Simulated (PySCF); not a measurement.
# UBLYP/def2-TZVPPD run of NO (nitric oxide)

What is the vertical ionisation energy of NO (nitric oxide) at UBLYP/def2-TZVPPD? 

The calculation is run with PySCF 2.14.0.

3 further runs of the same task are left out: 1 that didn't finish, 2 set aside as unsound or not needed. Runs told in other sessions of the task aren't counted.

**Experimental background.**

Nitric oxide is a stable gaseous radical with a regular $^2\Pi$ ground state, the $^2\Pi_{1/2}$ component lying below $^2\Pi_{3/2}$ [1]. Its electric dipole moment is small, $0.15872 \pm 0.00002$ D, a value quoted from earlier work [1].

The rotational and fine-structure constants come from high-resolution spectroscopy, with $1\sigma$ uncertainties. A joint fit to several isotopologues gives $Y_{01} = 51111.1842 \pm 0.0011$ MHz for $^{14}$N$^{16}$O [1]. This Dunham coefficient is close to, but not identical with, the Born–Oppenheimer equilibrium rotational constant. The same fit gives an equilibrium spin-orbit constant of $3695477.03 \pm 0.21$ MHz [1]. For $^{14}$N$^{18}$O in its vibrational ground state, terahertz measurements at room temperature on gas enriched to 97% in $^{18}$O give $3691991.767 \pm 0.053$ MHz [1]. The two differ by about 3485 MHz, mostly because the second is averaged over zero-point vibration; a calculation at the equilibrium bond length is therefore better compared with the first.

The magnetic hyperfine constants of $^{14}$N, measured in $^{14}$N$^{18}$O ($v=0$), are $a = 84.214 \pm 0.039$ MHz for the nuclear spin-orbital term, $b_F = 22.425 \pm 0.14$ MHz for the Fermi contact term, and $c = -58.871 \pm 0.2$ MHz and $d = 112.585 \pm 0.011$ MHz for the dipolar terms [1]. For $^{17}$O, the joint fit gives $a = -173.0583 \pm 0.01$ MHz, $b_F = -35.460 \pm 0.11$ MHz, $c = 92.871 \pm 0.17$ MHz and $d = -206.1216 \pm 0.007$ MHz [1]. All four signs are reversed between the nuclei, as their magnetic moments have opposite signs.

The quadrupole coupling constants of $^{14}$N in $^{14}$N$^{18}$O are $eQq_1 = -1.837 \pm 0.027$ MHz (axial) and $eQq_2 = 23.76 \pm 0.74$ MHz (perpendicular) [1]. The corresponding $^{17}$O values are $-1.425 \pm 0.047$ MHz and $-30.02 \pm 1.6$ MHz [1].

At the nitrogen K-edge, the static soft X-ray absorption spectrum of the gas, recorded with a high-harmonic source, has a strong peak at 399.8 eV and weak peaks around 407.5 eV [2]. They are assigned, with the help of ab initio calculations, to excitation of a nitrogen 1s electron into the $2\pi$ orbital and into Rydberg orbitals, respectively [2]. The measured spectrum agrees well with a synchrotron reference [2].

Sources

[1] "Terahertz spectroscopy of N$^{18}$O and isotopic invariant fit of several nitric oxide isotopologs" (2014, arXiv:1412.4974)
[2] "Real-time observation of electronic, vibrational, and rotational dynamics in nitric oxide with attosecond soft X-ray pulses at 400 eV" (2019, arXiv:1904.10456)

This is context; the session makes no direct comparison.

## Step 1: The system as given

NO has 2 atoms, charge 0, and is taken as a doublet. As SMILES, `[N]=O`. The shape is that of a GFN2-xTB optimisation.

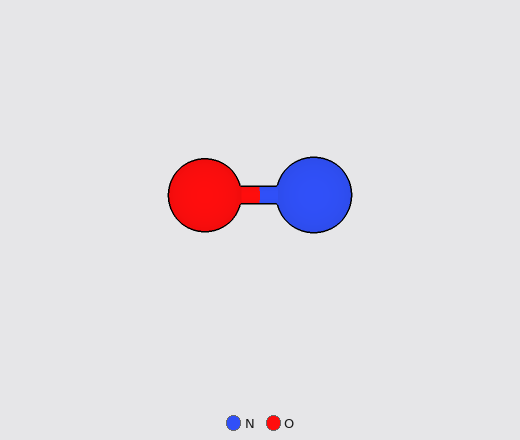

The structure, seen from a chosen angle (nitrogen blue, oxygen red).

## Step 2: A single-point energy at UBLYP/def2-TZVPPD

The input, run.py:

```python
from pyscf import gto, dft

mol = gto.M(
    atom='N -0.490230 0.179450 -0.247330; O 0.490230 -0.179450 0.247330',
    charge=0,
    verbose=4,
    max_memory=1860,
    spin=1,
    basis='def2-tzvppd',
)

mf = dft.UKS(mol, xc='blyp')
mf.conv_tol = 1e-10
mf.grids.level = 5
mf.kernel()
if not mf.converged:
    mf = mf.newton().run(mf.mo_coeff, mf.mo_occ)

e_final = mf.e_tot
print('Final energy', e_final)
```

Launch:

```console
OMP_NUM_THREADS=1 python run.py
```

What it wrote:

```text
PySCF version 2.14.0

[INPUT] num. atoms = 2
[INPUT] num. electrons = 15
[INPUT] charge = 0
[INPUT] spin (= nelec alpha-beta = 2S) = 1
[INPUT] symmetry False subgroup None
[INPUT] Mole.unit = angstrom
[INPUT] Symbol           X                Y                Z      unit          X                Y                Z       unit  Magmom
[INPUT]  1 N     -0.490230000000   0.179450000000  -0.247330000000 AA   -0.926400438046   0.339111353053  -0.467385962389 Bohr   0.0
[INPUT]  2 O      0.490230000000  -0.179450000000   0.247330000000 AA    0.926400438046  -0.339111353053   0.467385962389 Bohr   0.0

nuclear repulsion = 25.6496318634862
number of shells = 27
number of NR pGTOs = 107
number of NR cGTOs = 77
basis = def2-tzvppd
ecp = {}

******** <class 'pyscf.dft.uks.UKS'> ********
method = UKS
initial guess = minao
damping factor = 0
level_shift factor = 0
DIIS = <class 'pyscf.scf.diis.CDIIS'>
diis_start_cycle = 1
diis_space = 8
diis_damp = 0
SCF conv_tol = 1e-10
SCF conv_tol_grad = None
SCF max_cycles = 50
direct_scf = True
direct_scf_tol = 1e-13
number electrons alpha = 8  beta = 7
XC library pyscf.dft.libxc version 7.0.0
    S. Lehtola, C. Steigemann, M. J.T. Oliveira, and M. A.L. Marques.,  SoftwareX 7, 1–5 (2018)
XC functionals = blyp
    A. D. Becke.,  Phys. Rev. A 38, 3098 (1988)
    C. Lee, W. Yang, and R. G. Parr.,  Phys. Rev. B 37, 785 (1988)
    B. Miehlich, A. Savin, H. Stoll, and H. Preuss.,  Chem. Phys. Lett. 157, 200 (1989)
radial grids:
    Treutler-Ahlrichs [JCP 102, 346 (1995); DOI:10.1063/1.469408] (M4) radial grids

becke partition: Becke, JCP 88, 2547 (1988); DOI:10.1063/1.454033
pruning grids: <function nwchem_prune>
grids dens level: 5
symmetrized grids: False
atomic radii adjust function: <function treutler_atomic_radii_adjust>
small_rho_cutoff = 0
Set gradient conv threshold to 1e-05
tot grids = 85096
init E= -130.163061593055

[... the frontier-level lines of each cycle are left out ...]



cycle= 1 E= -129.88684823534  delta_E= 0.276  |g|= 0.401  |ddm|= 0.929
cycle= 2 E= -129.259070186857  delta_E= 0.628  |g|= 1.36  |ddm|= 0.638
cycle= 3 E= -129.938886397623  delta_E= -0.68  |g|= 0.065  |ddm|= 0.523
cycle= 4 E= -129.940572331418  delta_E= -0.00169  |g|= 0.0112  |ddm|= 0.0487
cycle= 5 E= -129.940618209752  delta_E= -4.59e-05  |g|= 0.00282  |ddm|= 0.00906
cycle= 6 E= -129.940621307088  delta_E= -3.1e-06  |g|= 0.000773  |ddm|= 0.00198
cycle= 7 E= -129.940621564431  delta_E= -2.57e-07  |g|= 0.000264  |ddm|= 0.000549
cycle= 8 E= -129.940621603419  delta_E= -3.9e-08  |g|= 4.52e-05  |ddm|= 0.000191
cycle= 9 E= -129.94062160699  delta_E= -3.57e-09  |g|= 7.36e-06  |ddm|= 8.7e-05
cycle= 10 E= -129.940621607084  delta_E= -9.3e-11  |g|= 9.19e-07  |ddm|= 1.6e-05
Extra cycle  E= -129.940621607083  delta_E= 1.14e-13  |g|= 6.17e-07  |ddm|= 2.02e-06
converged SCF energy = -129.940621607083  <S^2> = 0.75213805  2S+1 = 2.0021369
Final energy -129.9406216070834
```

Run time: 5.7 s. Hardware: 1 thread of Intel Xeon Platinum 8375C at 2.90GHz (Ice Lake), shared host; peak memory 0.36 GiB.

## Step 3: The singlet cation, same level

The input, job.py:

```python
from pyscf import gto, dft

mol = gto.Mole()
mol.atom = [
    ('N', (-0.490230, 0.179450, -0.247330)),
    ('O', (0.490230, -0.179450, 0.247330)),
]
mol.spin = 0
mol.charge = 1
mol.max_memory = 1860
mol.basis = 'def2-tzvppd'
mol.verbose = 3
mol.build()

mf = dft.RKS(mol, xc='blyp')
mf.grids.level = 5
mf.conv_tol = 1e-10
mf.kernel()
if not mf.converged:
    mf = mf.newton().run(mf.mo_coeff, mf.mo_occ)

etot = mf.e_tot
print('E = %.10f Eh' % etot)
```

Launch:

```console
OMP_NUM_THREADS=1 python job.py
```

What it wrote:

```text
converged SCF energy = -129.576281660116
E = -129.5762816601 Eh
```

Wall time 3.9 s (1 thread of Intel Xeon Platinum 8375C at 2.90GHz (Ice Lake), shared host); peak memory 0.35 GiB.

## Step 4: Outcome

At UBLYP/def2-TZVPPD:

```
                                          quantity          value
                          doublet NO: total energy  -129.94062 Eh
                         doublet NO: dipole moment         0.19 D
    doublet NO: HOMO energy (highest over α and β)       -4.51 eV
     doublet NO: LUMO energy (lowest over α and β)       -4.16 eV
                                  doublet NO: ⟨S²⟩          0.752
                      singlet cation: total energy  -129.57628 Eh
                       singlet cation: HOMO energy      -22.95 eV
                       singlet cation: LUMO energy      -15.47 eV
                     singlet cation: HOMO–LUMO gap        7.48 eV
vertical ionisation energy (to the singlet cation)       9.914 eV
```

In words: Removing an electron at fixed nuclei costs 9.91 eV (957 kJ/mol).
